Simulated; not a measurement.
# Vibrational modes of NaBi

NaBi (space group P4/mmm, No. 123); a = 3.388 Å and c = 4.838 Å. The arrows show how the atoms move in two of the vibrations at the zone centre; half a period later all arrows turn round. Modes computed with PBEsol by linear response (a plane-wave cutoff of 1197 eV and 14 × 14 × 10 k-points), at the computed lattice constants.

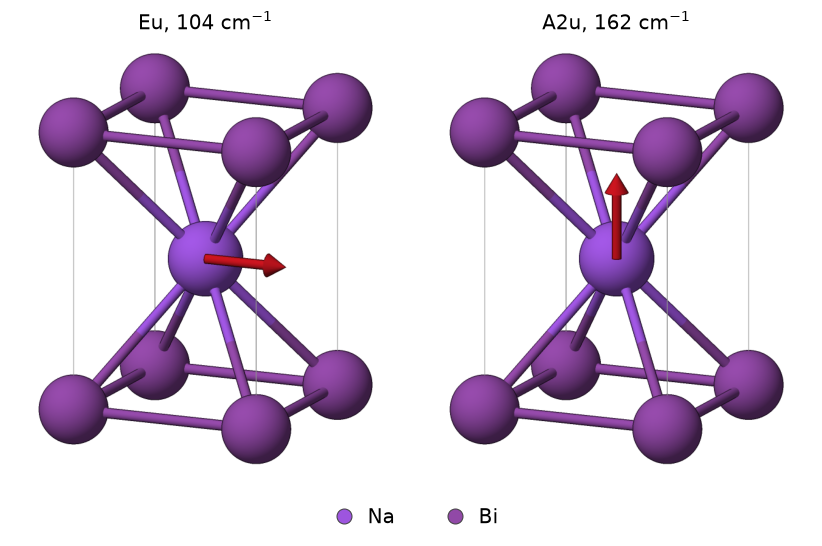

The Eu mode at 104 cm⁻¹ is twofold, so the motion can also point elsewhere; in it the Na and Bi atoms move against each other, Na 9.1 times as far as Bi, the inverse of their mass ratio. The A2u mode at 162 cm⁻¹: the Na and Bi atoms move against each other, Na 9.1 times as far as Bi, the inverse of their mass ratio.

The run (DFPT phonons, PBEsol, NaBi, 2 atoms, k-mesh 14×14×10, cutoff 1197.3 eV) took 62 s on 8 threads of Intel Xeon Platinum 8259CL at 2.50GHz (Skylake/Cascade Lake), shared host.
